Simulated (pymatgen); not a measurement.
# Indexing a cubic powder pattern

The plot shows the powder lines of a cubic crystal, for Co Kα radiation (1.7903 Å). The first seven lines stand at 2θ = 28.53°, 33.06°, 47.45°, 59.04°, 69.36°, 79.01° and 88.35°. What is the lattice, and how long is the edge of its cell?

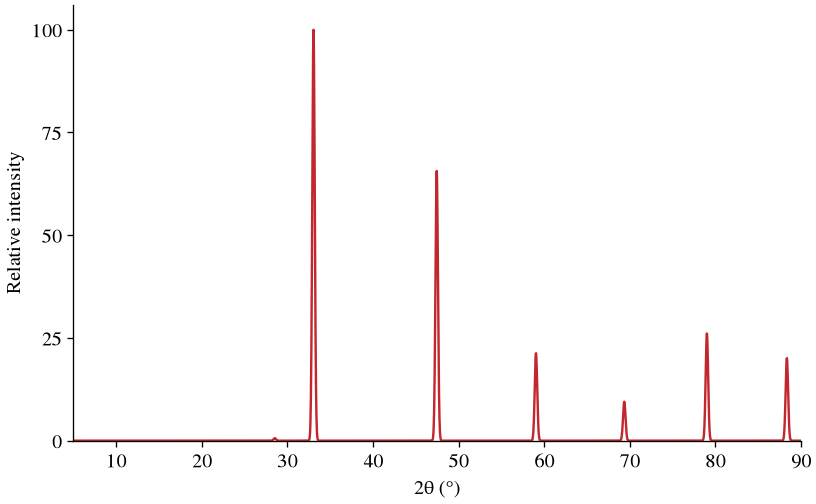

## Solution

For a cubic cell sin² θ = λ²(h² + k² + l²)/(4a²), so the values of sin² θ stand to each other as sums of three squares. Divided by the first they become whole only when multiplied by 3:

| 2θ (°) | sin² θ | ratio to the first | × 3 | hkl | a (Å) |
| --- | --- | --- | --- | --- | --- |
| 28.53 | 0.06072 | 1.000 | 3 | 111 | 6.292 |
| 33.06 | 0.08095 | 1.333 | 4 | 200 | 6.292 |
| 47.45 | 0.16188 | 2.666 | 8 | 220 | 6.293 |
| 59.04 | 0.24278 | 3.999 | 12 | 222 | 6.293 |
| 69.36 | 0.32375 | 5.332 | 16 | 400 | 6.293 |
| 79.01 | 0.40468 | 6.665 | 20 | 420 | 6.293 |
| 88.35 | 0.48560 | 7.998 | 24 | 422 | 6.293 |

The sums 3, 4, 8, 12, 16, 20, 24 belong to indices that are all even or all odd ((111), (200), (220), (222), (400), (420), (422)), which marks a face-centred lattice. Each line then gives a = λ√(h² + k² + l²)/(2 sin θ); the mean is 6.293 Å. The lines were computed for KCl (space group Fm3̄m) with a = 6.293 Å. Lines under 0.5 % of the strongest are left out.

The run (pymatgen, X-ray powder pattern, KCl) took 3.4 s on 1 thread of Arm Neoverse N1, shared host.
